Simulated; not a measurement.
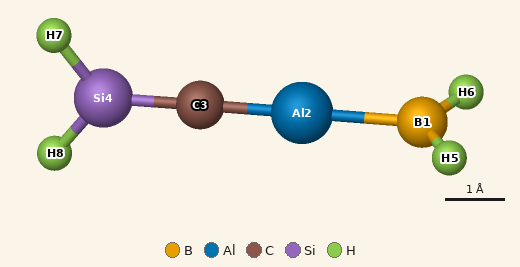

The input geometry (ball-and-stick view, seen at a tilt; atoms are numbered from 1 in the order of the input). Sticks mark near contacts. Bond lengths as drawn: Al–B 2.08 Å, Al–C 1.76 Å, B–H 1.19 Å, C–Si 1.68 Å and H–Si 1.49 Å.

## Run report: CH₄AlBSi, single-point calculation

The run: single-point calculation of CH₄AlBSi. Method and program: RKS PBE0-D4/def2-TZVPP.

The geometry comes from this level: PBE0-D4/def2-TZVP.

Input file:
```yaml
crystal:
  periodic: [false, false, false]
  atoms:
    - {symbol: B, position_ang: [-0.461596, -2.057650, -1.151134]}
    - {symbol: Al, position_ang: [-0.216593, -0.196918, -0.251710]}
    - {symbol: C, position_ang: [-0.009667, 1.380263, 0.512831]}
    - {symbol: Si, position_ang: [0.179215, 2.881972, 1.237773]}
    - {symbol: H, position_ang: [-1.463237, -2.689510, -0.993134]}
    - {symbol: H, position_ang: [0.394457, -2.525480, -1.840869]}
    - {symbol: H, position_ang: [0.765864, 3.109247, 2.585009]}
    - {symbol: H, position_ang: [-0.214842, 4.178400, 0.625467]}
basis:
  gaussian: {orbitals: def2-TZVPP}
hamiltonian: {xc: pbe0, dispersion: d4}
output: {orbitals: {seedname: orbitals}}
```

Run on 2 threads of Arm Neoverse V2, 23 GiB of memory available, shared host.

Run as:
```bash
dft run in.yaml --threads 2 --pin off --events-out ev --progress --plain --max-ram 4352MiB
```

Log:
```
Functional definition: PBE0
  name "PBE0"
  cite "Adamo & Barone, J. Chem. Phys. 110, 6158 (1999) doi:10.1063/1.478522"
  cite "Perdew, Burke & Ernzerhof, Phys. Rev. Lett. 77, 3865 (1996) doi:10.1103/PhysRevLett.77.3865"
  parent pbe
  parameter a = 0.25
  parameter kappa = 0.804
  parameter beta = 0.06672455060314922
  exchange = (1 - a)*pbe_x(kappa = kappa, mu = beta*pi^2/3) + a*exact_x
  correlation = pbe_c(beta = beta)
1176 factors; their error is unknown
mean field evaluation 1: about -16225.1360 eV, gradient 7.6e1 eV
mean field evaluation 2: about -16160.9734 eV, gradient 1.2e2 eV
mean field evaluation 4: about -16240.0232 eV, gradient 1.1e1 eV
mean field evaluation 8: about -16240.4551 eV, gradient 2.1e-1 eV
mean field evaluation 16: about -16240.4795 eV, gradient 1.8e-4 eV
mean field -16240.47952556 eV, -596.8266143720 hartree, gradient 3.6e-5 eV, S^2 0.000000; 0 other end points of the search recorded, 0 dependent functions left out
reference -16240.47956209 eV, -596.8266157146 hartree; 21, 21 occupied and 181, 181 virtual orbitals, 1176 factors
Total energy: -16240.62999210 eV, -596.8321439152 hartree
```

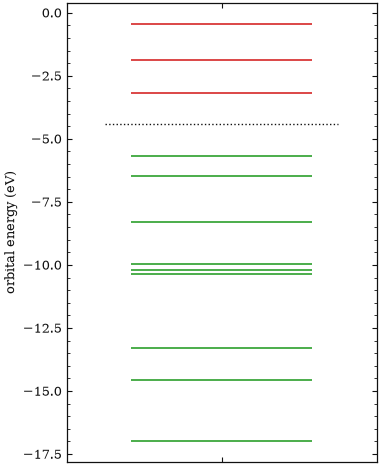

Orbital energies near the frontier; the dotted line parts filled from empty levels, and levels within 0.02 eV of each other stand side by side. Highest filled −5.68 eV, lowest empty −3.17 eV, 2.51 eV apart.

Results in brief:

```csv
quantity,value
outcome,converged
total energy,−16240.6300 eV
mean-field energy,−16240.4796 eV
dispersion energy,−0.1504 eV
SCF solution under orbital rotations,stable
HOMO,−5.68 eV
LUMO,−3.17 eV
wall time,2.6 s (CPU time 4.9 s)
peak memory,0.38 GiB
```
